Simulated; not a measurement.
**CH₄BInO: one molecule under many settings**

Aim: run CH₄BInO under a spread of inputs, and see what each costs and gives.

Computed with an electronic-structure code, Gaussian basis. Level: the settings change from run to run.

## Step 1: The relaxed structure

An earlier PBE0-D4 in a triple-zeta def2 set relaxation fixed the geometry. In takes a core potential in def2 sets; no spin-orbit term is included.

SMILES `[InH2][B]1CO1`, 8 atoms, charge 0, spin multiplicity 1.

Atoms are counted from 1 here; the program's logs count them from 0.

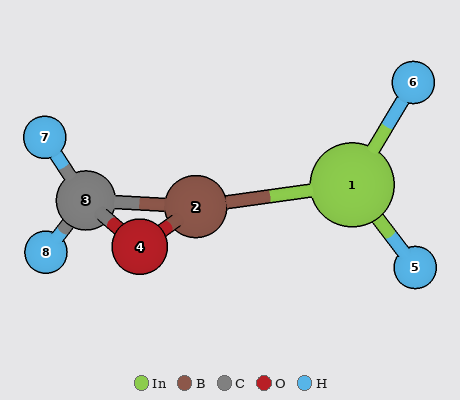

The geometry (indium green, boron brown, carbon grey, oxygen red, hydrogen blue); atoms are numbered from 1 in the order of the file.

Geometry (Å):

```xyz
8

In   -0.97865    1.53283   -0.74378
B     0.30136   -0.07649    0.12088
C     0.68380   -1.46637    0.62771
O     1.54198   -0.26078    0.58313
H    -1.06547    1.78591   -2.44812
H    -1.96499    2.52730    0.26348
H     0.46153   -1.79116    1.63999
H     1.02044   -2.25124   -0.04331
```

## Step 2: PBE-QIDH/def2-TZVP

Set apart from the defaults: high accuracy.

Input file in.yaml:

```yaml
crystal:
  periodic: [false, false, false]
  atoms:
    - {symbol: In, position_ang: [-0.978651, 1.532832, -0.743779]}
    - {symbol: B, position_ang: [0.301359, -0.076492, 0.120884]}
    - {symbol: C, position_ang: [0.683803, -1.466375, 0.627712]}
    - {symbol: O, position_ang: [1.541978, -0.260777, 0.583135]}
    - {symbol: H, position_ang: [-1.065466, 1.785909, -2.448115]}
    - {symbol: H, position_ang: [-1.964986, 2.527303, 0.263481]}
    - {symbol: H, position_ang: [0.461527, -1.791161, 1.639991]}
    - {symbol: H, position_ang: [1.020437, -2.251240, -0.043310]}
basis:
  gaussian: {orbitals: def2-TZVP}
hamiltonian: {xc: {name: PBE-QIDH}}
accuracy: high
output: {forces: true}
```

Started as:

```bash
$ dft run in.yaml --threads 2 --pin off --events-out ev --progress --plain --max-ram 4352MiB
```

Standard output:

```text
Functional definition: PBE-QIDH
  name "PBE-QIDH"
  cite "Brémond, Sancho-García, Pérez-Jiménez & Adamo, J. Chem. Phys. 141, 031101 (2014) doi:10.1063/1.4890314"
  cite "Perdew, Burke & Ernzerhof, Phys. Rev. Lett. 77, 3865 (1996) doi:10.1103/PhysRevLett.77.3865"
  parameter a = 3^(-1/3)
  parameter c = 1/3
  exchange = (1 - a)*pbe_x + a*exact_x
  correlation = (1 - c)*pbe_c + c*(mp2_os + mp2_ss)
3151 factors; integrals over basis functions are off by at most 4.0e-9 eV
mean field evaluation 1: about -8977.4171 eV, gradient 3.8e1 eV
mean field evaluation 2: about -8977.5043 eV, gradient 3.8e1 eV
mean field evaluation 4: about -8980.7353 eV, gradient 5.5e0 eV
mean field evaluation 8: about -8980.8036 eV, gradient 3.4e-1 eV
mean field evaluation 16: about -8980.8040 eV, gradient 1.3e-4 eV
mean field -8980.80396678 eV, -330.0384583715 hartree, gradient 9.9e-8 eV, S^2 0.000000; 0 other end points of the search recorded, 0 dependent functions left out
7 core orbitals not correlated: weight in the atoms' cores, before any rotation towards them, 1.000 or more for the frozen orbitals, at most 0.000 for the correlated occupied ones
reference -8980.80396846 eV, -330.0384584334 hartree; 15, 15 occupied and 145, 145 virtual orbitals, 3151 factors
second order -23.72094195 eV of doubles, -0.00000000 eV of singles
the calculation of the forces begins
Total energy: -8988.71094911 eV, -330.3290346127 hartree
Atom 0 at    -0.978651     1.532832    -0.743779 Å, force    -0.044162     0.036169    -0.024400 eV/Å
Atom 1 at     0.301359    -0.076492     0.120884 Å, force     0.009760    -0.026388     0.010458 eV/Å
Atom 2 at     0.683803    -1.466375     0.627712 Å, force    -0.033851    -0.050425     0.002504 eV/Å
Atom 3 at     1.541978    -0.260777     0.583135 Å, force    -0.066821    -0.040358    -0.011133 eV/Å
Atom 4 at    -1.065466     1.785909    -2.448115 Å, force     0.015145    -0.024633     0.149602 eV/Å
Atom 5 at    -1.964986     2.527303     0.263481 Å, force     0.092414    -0.088382    -0.083198 eV/Å
Atom 6 at     0.461527    -1.791161     1.639991 Å, force     0.055046     0.063030    -0.146035 eV/Å
Atom 7 at     1.020437    -2.251240    -0.043310 Å, force    -0.027530     0.130987     0.102200 eV/Å
Dipole moment:    -0.182595    -0.142141    -0.021792 e Å
```

Wall time 42 s (2 threads of Arm Neoverse V1, shared host); peak memory 0.87 GiB.

Largest force 0.168 eV/Å, dipole 1.12 D.

## Step 3: PBE0/x2c-TZVPPall

Set apart from the defaults: charge +1, multiplicity 2.

in.yaml, as its differences from that of step 2:

```diff
@@ -12,5 +12,6 @@
 basis:
-  gaussian: {orbitals: def2-TZVP}
-hamiltonian: {xc: {name: PBE-QIDH}}
-accuracy: high
+  gaussian: {orbitals: x2c-TZVPPall}
+total_charge: 1
+magnetization: {spin_polarized: true, initial_magnetization: 1}
+hamiltonian: {xc: {name: PBE0}}
 output: {forces: true}
```

Same command.

Standard output:

```text
Functional definition: PBE0
  name "PBE0"
  cite "Adamo & Barone, J. Chem. Phys. 110, 6158 (1999) doi:10.1063/1.478522"
  cite "Perdew, Burke & Ernzerhof, Phys. Rev. Lett. 77, 3865 (1996) doi:10.1103/PhysRevLett.77.3865"
  parent pbe
  parameter a = 0.25
  parameter kappa = 0.804
  parameter beta = 0.06672455060314922
  exchange = (1 - a)*pbe_x(kappa = kappa, mu = beta*pi^2/3) + a*exact_x
  correlation = pbe_c(beta = beta)
1419 factors; their error is unknown
mean field evaluation 1: about -163816.7268 eV, gradient 6.3e1 eV
mean field evaluation 2: about -163510.5814 eV, gradient 1.8e2 eV
mean field evaluation 4: about -163830.6132 eV, gradient 3.4e1 eV
mean field evaluation 8: about -163836.0230 eV, gradient 6.4e-1 eV
mean field evaluation 16: about -163836.4185 eV, gradient 6.0e-3 eV
mean field evaluation 32: about -163835.5776 eV, gradient 7.1e0 eV
mean field -163836.41852568 eV, -6020.8773285057 hartree, gradient 1.5e-5 eV, S^2 0.759932; 2 other end points of the search recorded, 0 dependent functions left out
the calculation of the forces begins
reference -163836.41856129 eV, -6020.8773298142 hartree; 36, 35 occupied and 173, 174 virtual orbitals, 1419 factors
Total energy: -163836.41856129 eV, -6020.8773298142 hartree
Relativity: scalar
Atom 0 at    -0.978651     1.532832    -0.743779 Å, force    -1.398219     1.241115    -0.803336 eV/Å
Atom 1 at     0.301359    -0.076492     0.120884 Å, force     2.666996     0.715164     0.690091 eV/Å
Atom 2 at     0.683803    -1.466375     0.627712 Å, force     0.844609    -1.964029     0.817152 eV/Å
Atom 3 at     1.541978    -0.260777     0.583135 Å, force    -2.240459     0.554285    -0.895384 eV/Å
Atom 4 at    -1.065466     1.785909    -2.448115 Å, force     0.407549    -0.391473     0.032068 eV/Å
Atom 5 at    -1.964986     2.527303     0.263481 Å, force     0.289919    -0.294589     0.386860 eV/Å
Atom 6 at     0.461527    -1.791161     1.639991 Å, force    -0.312481     0.092201    -0.031473 eV/Å
Atom 7 at     1.020437    -2.251240    -0.043310 Å, force    -0.257914     0.047325    -0.195978 eV/Å
Dipole moment:     0.146184    -0.706293     0.241556 e Å
```

Wall time 16 s (2 threads of Arm Neoverse V1, shared host); peak memory 0.79 GiB.

Largest force 2.846 eV/Å, ⟨S²⟩ 0.760.

## Step 4: revPBE/def2-TZVPP

Options: charge +1, multiplicity 2, D3(BJ) with three-body dispersion.

in.yaml, as its differences from that of step 3:

```diff
@@ -12,6 +12,6 @@
 basis:
-  gaussian: {orbitals: x2c-TZVPPall}
+  gaussian: {orbitals: def2-TZVPP}
 total_charge: 1
 magnetization: {spin_polarized: true, initial_magnetization: 1}
-hamiltonian: {xc: {name: PBE0}}
+hamiltonian: {xc: {name: revPBE}, dispersion: d3bjatm}
 output: {forces: true}
```

Same command.

Standard output:

```text
Functional definition: revPBE
  name "revPBE"
  cite "Zhang & Yang, Phys. Rev. Lett. 80, 890 (1998) doi:10.1103/PhysRevLett.80.890"
  cite "Perdew, Burke & Ernzerhof, Phys. Rev. Lett. 77, 3865 (1996) doi:10.1103/PhysRevLett.77.3865"
  parameter kappa = 1.245
  parameter beta = 0.06672455060314922
  exchange = pbe_x(kappa = kappa, mu = beta*pi^2/3)
  correlation = pbe_c(beta = beta)
1124 factors; their error is unknown
mean field evaluation 1: about -8965.4360 eV, gradient 7.2e1 eV
mean field evaluation 2: about -8485.5503 eV, gradient 2.0e2 eV
mean field evaluation 4: about -8975.3763 eV, gradient 5.4e1 eV
mean field evaluation 8: about -8990.8455 eV, gradient 2.4e0 eV
mean field evaluation 16: about -8990.8699 eV, gradient 3.1e-2 eV
mean field evaluation 32: about -8990.8699 eV, gradient 1.2e-5 eV
mean field -8990.86991453 eV, -330.4083751285 hartree, gradient 1.2e-5 eV, S^2 0.754579; 5 other end points of the search recorded, 0 dependent functions left out
the calculation of the forces begins
reference -8990.86997420 eV, -330.4083773214 hartree; 22, 21 occupied and 177, 178 virtual orbitals, 1124 factors
Total energy: -8991.16595185 eV, -330.4192542993 hartree
Atom 0 at    -0.978651     1.532832    -0.743779 Å, force    -1.174404     1.013218    -0.666826 eV/Å
Atom 1 at     0.301359    -0.076492     0.120884 Å, force     1.655590     0.904799     0.302500 eV/Å
Atom 2 at     0.683803    -1.466375     0.627712 Å, force     0.392708    -2.229091     0.739548 eV/Å
Atom 3 at     1.541978    -0.260777     0.583135 Å, force    -0.890973     0.972364    -0.561623 eV/Å
Atom 4 at    -1.065466     1.785909    -2.448115 Å, force     0.373204    -0.335801    -0.194153 eV/Å
Atom 5 at    -1.964986     2.527303     0.263481 Å, force     0.143779    -0.146775     0.497615 eV/Å
Atom 6 at     0.461527    -1.791161     1.639991 Å, force    -0.344128    -0.011858     0.225172 eV/Å
Atom 7 at     1.020437    -2.251240    -0.043310 Å, force    -0.155776    -0.166856    -0.342233 eV/Å
Dipole moment:     0.126599    -0.633636     0.215207 e Å
```

Wall time 12 s (2 threads of Arm Neoverse V1, shared host); peak memory 0.48 GiB.

Largest force 2.381 eV/Å, ⟨S²⟩ 0.755.

## Step 5: r2SCAN0/STO-3G

Set apart from the defaults: multiplicity 3, relativity set to scalar.

in.yaml, as its differences from that of step 4:

```diff
@@ -12,6 +12,5 @@
 basis:
-  gaussian: {orbitals: def2-TZVPP}
-total_charge: 1
-magnetization: {spin_polarized: true, initial_magnetization: 1}
-hamiltonian: {xc: {name: revPBE}, dispersion: d3bjatm}
+  gaussian: {orbitals: STO-3G}
+magnetization: {spin_polarized: true, initial_magnetization: 2}
+hamiltonian: {xc: {name: r2SCAN0}, pseudopotentials: {relativity: scalar}}
 output: {forces: true}
```

Launched as before.

Standard output:

```text
Functional definition: r2SCAN0
  name "r2SCAN0"
  cite "Bursch, Neugebauer, Ehlert & Grimme, J. Chem. Phys. 156, 134105 (2022) doi:10.1063/5.0086040"
  cite "Furness, Kaplan, Ning, Perdew & Sun, J. Phys. Chem. Lett. 11, 8208 (2020) doi:10.1021/acs.jpclett.0c02405"
  cite "Furness, Kaplan, Ning, Perdew & Sun, J. Phys. Chem. Lett. 11, 9248 (2020) doi:10.1021/acs.jpclett.0c03077"
  parent r2scan
  parameter a = 0.25
  parameter k0 = 0.174
  parameter k1 = 0.065
  parameter a1 = 4.9479
  exchange = (1 - a)*r2scan_x(k0 = k0, k1 = k1, a1 = a1) + a*exact_x
  correlation = r2scan_c
626 factors; integrals over basis functions are off by at most 1.1e-4 eV
mean field evaluation 1: about -161087.2145 eV, gradient 1.3e1 eV
mean field evaluation 2: about -161086.6426 eV, gradient 1.9e1 eV
mean field evaluation 4: about -161088.7230 eV, gradient 6.4e-1 eV
mean field evaluation 8: about -161088.6957 eV, gradient 9.5e-2 eV
mean field evaluation 16: about -161088.6959 eV, gradient 2.0e-4 eV
mean field evaluation 32: about -161088.6959 eV, gradient 8.5e-6 eV
mean field -161088.69589906 eV, -5919.9003844505 hartree, gradient 8.5e-6 eV, S^2 2.006972; 4 other end points of the search recorded, 0 dependent functions left out
the calculation of the forces begins
reference -161088.69590468 eV, -5919.9003846572 hartree; 37, 35 occupied and 9, 11 virtual orbitals, 626 factors
Total energy: -161088.69590468 eV, -5919.9003846572 hartree
Relativity: scalar
Atom 0 at    -0.978651     1.532832    -0.743779 Å, force    -0.633425     0.739895    -0.412539 eV/Å
Atom 1 at     0.301359    -0.076492     0.120884 Å, force    -1.709767     2.756039    -1.320525 eV/Å
Atom 2 at     0.683803    -1.466375     0.627712 Å, force    -0.532103    -1.079119     0.117640 eV/Å
Atom 3 at     1.541978    -0.260777     0.583135 Å, force     0.779630     1.140052    -0.052154 eV/Å
Atom 4 at    -1.065466     1.785909    -2.448115 Å, force     0.681996    -1.036811     2.025030 eV/Å
Atom 5 at    -1.964986     2.527303     0.263481 Å, force     1.531081    -1.736053    -0.532837 eV/Å
Atom 6 at     0.461527    -1.791161     1.639991 Å, force    -0.161555    -0.307357     0.397502 eV/Å
Atom 7 at     1.020437    -2.251240    -0.043310 Å, force     0.044143    -0.476646    -0.222117 eV/Å
Dipole moment:     0.183247    -0.445333     0.182560 e Å
```

It took 6.5 s on 2 threads of Arm Neoverse V1, shared host.

Largest force 3.502 eV/Å, dipole 2.47 D, ⟨S²⟩ 2.007.

## Step 6: CAM-B3LYP/ANO-RCC-VTZP

Options: multiplicity 3, D3(BJ) with three-body dispersion.

in.yaml, as its differences from that of step 5:

```diff
@@ -12,5 +12,5 @@
 basis:
-  gaussian: {orbitals: STO-3G}
+  gaussian: {orbitals: ANO-RCC-VTZP}
 magnetization: {spin_polarized: true, initial_magnetization: 2}
-hamiltonian: {xc: {name: r2SCAN0}, pseudopotentials: {relativity: scalar}}
+hamiltonian: {xc: {name: CAM-B3LYP}, dispersion: d3bjatm}
 output: {forces: true}
```

The command is unchanged.

Standard output:

```text
Functional definition: CAM-B3LYP
  name "CAM-B3LYP"
  cite "Yanai, Tew & Handy, Chem. Phys. Lett. 393, 51 (2004) doi:10.1016/j.cplett.2004.06.011"
  cite "Iikura, Tsuneda, Yanai & Hirao, J. Chem. Phys. 115, 3540 (2001) doi:10.1063/1.1383587"
  cite "Becke, Phys. Rev. A 38, 3098 (1988) doi:10.1103/PhysRevA.38.3098"
  cite "Lee, Yang & Parr, Phys. Rev. B 37, 785 (1988) doi:10.1103/PhysRevB.37.785"
  cite "Vosko, Wilk & Nusair, Can. J. Phys. 58, 1200 (1980) doi:10.1139/p80-159"
  parameter alpha = 0.19
  parameter beta = 0.46
  parameter omega = 0.33/bohr
  parameter ac = 0.81
  # Exact exchange under (alpha + beta erf(omega r))/r, Becke's under what is left of 1/r.
  exchange = (1 - alpha - beta)*b88_x + beta*b88_x_sr(omega) + alpha*exact_x + beta*exact_x_lr(omega)
  correlation = (1 - ac)*vwn5_c + ac*lyp_c
1656 factors; their error is unknown
389 factors; integrals over basis functions are off by at most 1.7e-5 eV
mean field evaluation 1: about -163852.6566 eV, gradient 3.6e1 eV
mean field evaluation 2: about -163832.8203 eV, gradient 7.5e1 eV
mean field evaluation 4: about -163858.2141 eV, gradient 5.7e0 eV
mean field evaluation 8: about -163858.3691 eV, gradient 2.9e-1 eV
mean field evaluation 16: about -163858.4510 eV, gradient 2.0e-2 eV
mean field evaluation 32: about -163858.8599 eV, gradient 1.6e-5 eV
mean field -163858.85993414 eV, -6021.7020350552 hartree, gradient 8.0e-6 eV, S^2 2.007938; 4 other end points of the search recorded, 0 dependent functions left out
the calculation of the forces begins
reference -163858.86010004 eV, -6021.7020411519 hartree; 37, 35 occupied and 177, 179 virtual orbitals, 1656 factors
Total energy: -163858.96996624 eV, -6021.7060786603 hartree
Relativity: scalar
Atom 0 at    -0.978651     1.532832    -0.743779 Å, force    -1.154474     1.379201    -0.760079 eV/Å
Atom 1 at     0.301359    -0.076492     0.120884 Å, force     2.151673    -0.012157     0.717514 eV/Å
Atom 2 at     0.683803    -1.466375     0.627712 Å, force     0.011954    -1.358033     0.373818 eV/Å
Atom 3 at     1.541978    -0.260777     0.583135 Å, force    -1.465055     0.804521    -0.704866 eV/Å
Atom 4 at    -1.065466     1.785909    -2.448115 Å, force     0.407696    -0.518543     0.102660 eV/Å
Atom 5 at    -1.964986     2.527303     0.263481 Å, force     0.311112    -0.437426     0.397057 eV/Å
Atom 6 at     0.461527    -1.791161     1.639991 Å, force    -0.103316     0.048026    -0.148109 eV/Å
Atom 7 at     1.020437    -2.251240    -0.043310 Å, force    -0.159591     0.094411     0.022004 eV/Å
Dipole moment:     0.246296    -0.783534     0.295882 e Å
```

It took 83 s on 2 threads of Arm Neoverse V1, shared host; peak memory 1.7 GiB.

Largest force 2.268 eV/Å, dipole 4.19 D, ⟨S²⟩ 2.008.

## Step 7: r2SCANh/x2c-TZVPPall

Options: D3(BJ) with three-body dispersion.

in.yaml, as its differences from that of step 6:

```diff
@@ -12,5 +12,3 @@
 basis:
-  gaussian: {orbitals: ANO-RCC-VTZP}
-magnetization: {spin_polarized: true, initial_magnetization: 2}
-hamiltonian: {xc: {name: CAM-B3LYP}, dispersion: d3bjatm}
-output: {forces: true}
+  gaussian: {orbitals: x2c-TZVPPall}
+hamiltonian: {xc: {name: r2SCANh}, dispersion: d3bjatm}
```

Launched as before.

Standard output:

```text
Functional definition: r2SCANh
  name "r2SCANh"
  cite "Bursch, Neugebauer, Ehlert & Grimme, J. Chem. Phys. 156, 134105 (2022) doi:10.1063/5.0086040"
  cite "Furness, Kaplan, Ning, Perdew & Sun, J. Phys. Chem. Lett. 11, 8208 (2020) doi:10.1021/acs.jpclett.0c02405"
  cite "Furness, Kaplan, Ning, Perdew & Sun, J. Phys. Chem. Lett. 11, 9248 (2020) doi:10.1021/acs.jpclett.0c03077"
  parent r2scan
  parameter a = 0.1
  parameter k0 = 0.174
  parameter k1 = 0.065
  parameter a1 = 4.9479
  exchange = (1 - a)*r2scan_x(k0 = k0, k1 = k1, a1 = a1) + a*exact_x
  correlation = r2scan_c
1367 factors; their error is unknown
mean field evaluation 1: about -163851.2125 eV, gradient 5.2e1 eV
mean field evaluation 2: about -163822.1509 eV, gradient 1.2e2 eV
mean field evaluation 4: about -163856.8060 eV, gradient 1.3e1 eV
mean field evaluation 8: about -163857.1272 eV, gradient 2.0e-1 eV
mean field evaluation 16: about -163857.2679 eV, gradient 4.1e-4 eV
mean field -163857.26788475 eV, -6021.6435283193 hartree, gradient 2.1e-5 eV, S^2 0.000000; 0 other end points of the search recorded, 0 dependent functions left out
reference -163857.26789823 eV, -6021.6435288148 hartree; 36, 36 occupied and 173, 173 virtual orbitals, 1367 factors
Total energy: -163857.30515121 eV, -6021.6448978363 hartree
Relativity: scalar
```

Run time: 7.5 s. Hardware: 2 threads of Arm Neoverse V1, shared host; peak memory 0.48 GiB.

## Step 8: CCSD(T)/STO-3G

This run has charge -1, multiplicity 2.

in.yaml, as its differences from that of step 7:

```diff
@@ -12,3 +12,6 @@
 basis:
-  gaussian: {orbitals: x2c-TZVPPall}
-hamiltonian: {xc: {name: r2SCANh}, dispersion: d3bjatm}
+  gaussian: {orbitals: STO-3G}
+total_charge: -1
+magnetization: {spin_polarized: true, initial_magnetization: 1}
+hamiltonian: {xc: {name: HF}}
+correlation: {method: ccsd_t}
```

Same command.

Standard output:

```text
Functional definition: HF
  name "HF"
  cite "Fock, Z. Phys. 61, 126 (1930) doi:10.1007/BF01340294"
  parent pbe
  exchange = exact_x
  correlation = 0
628 factors; integrals over basis functions are off by at most 9.6e-5 eV
mean field evaluation 1: about -158384.1209 eV, gradient 1.7e1 eV
mean field evaluation 2: about -158384.2169 eV, gradient 1.7e1 eV
mean field evaluation 4: about -158387.3191 eV, gradient 2.1e0 eV
mean field evaluation 8: about -158387.3782 eV, gradient 5.8e-4 eV
mean field evaluation 16: about -158387.2263 eV, gradient 2.1e0 eV
mean field evaluation 32: about -158385.5203 eV, gradient 1.3e-3 eV
mean field -158387.37598374 eV, -5820.6287085829 hartree, gradient 1.9e-6 eV, S^2 0.771712; 1 other end points of the search recorded, 0 dependent functions left out
determinant -158387.37598374 eV, -5820.6287085829 hartree, with singles and doubles -158393.15946980 eV, -5820.8412477754 hartree
determinant -158385.52027338 eV, -5820.5605124853 hartree, with singles and doubles -158390.81644770 eV, -5820.7551433017 hartree
21 core orbitals not correlated: weight in the atoms' cores, before any rotation towards them, 1.000 or more for the frozen orbitals, at most 0.000 for the correlated occupied ones
reference -158387.37598374 eV, -5820.6287085829 hartree; 16, 15 occupied and 9, 10 virtual orbitals, 628 factors
second order -4.56820377 eV of doubles, -0.00000000 eV of singles
cycle   1  -5.78318954 eV  change    3.0e-4 eV  update   8.3e-4
cycle   2  -5.78327731 eV  change   -8.8e-5 eV  update   4.8e-4
cycle   3  -5.78325742 eV  change    2.0e-5 eV  update   3.0e-4
cycle   4  -5.78328071 eV  change   -2.3e-5 eV  update   6.8e-5
cycle   5  -5.78342599 eV  change   -1.5e-4 eV  update   2.8e-5
cycle   6  -5.78347341 eV  change   -4.7e-5 eV  update   9.1e-6
cycle   7  -5.78348039 eV  change   -7.0e-6 eV  update   4.1e-6
perturbative correction -0.17383134 eV, -0.0063881838 hartree
Total energy: -158393.33329546 eV, -5820.8476357507 hartree
```

It took 1.6 s on 2 threads of Arm Neoverse V1, shared host.

⟨S²⟩ 0.772, T1 0.016.

(Continued in part 2 of 2.)
